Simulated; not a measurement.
# Relaxation around Ti on the Al site in AlP

Ti on the Al site in AlP, a crystal with space group F4̄3m: charge state −1, in a supercell of 54 atoms. The atoms were relaxed with r²SCAN.

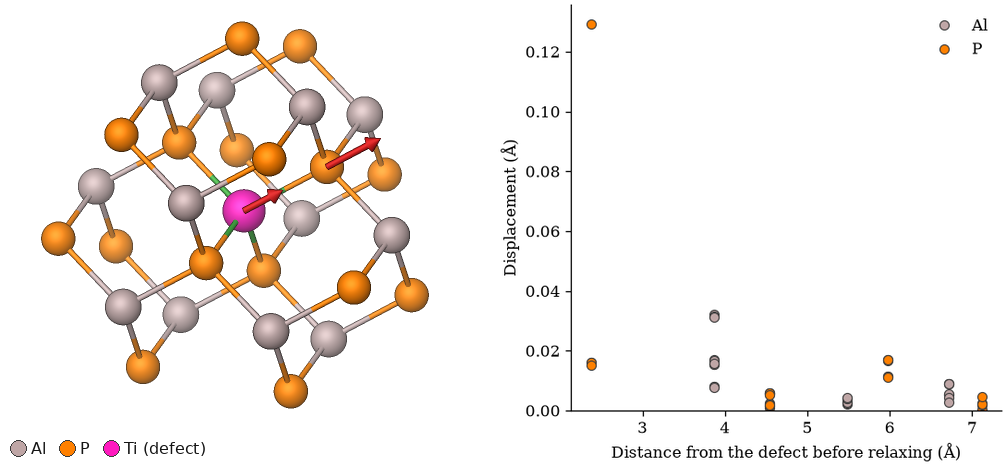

Left: the surroundings of the defect before relaxing, with arrows 12 times as long as the displacements. Right: how far each other atom moves.

The nearest neighbours of the Ti atom are four P. Their distance from it grows from 2.37 to 2.41 Å on average. The largest displacement of another atom is 0.13 Å; beyond 5.8 Å, half the shortest distance between a defect and its periodic image, no atom moves by more than 0.02 Å.

Measured cost: 11 min on 4 threads of Arm Neoverse V2, shared host (relaxation of atoms, r2SCAN, TiAl26P27, 54 atoms, charge -1, k-mesh 2×2×2, cutoff 500 eV).
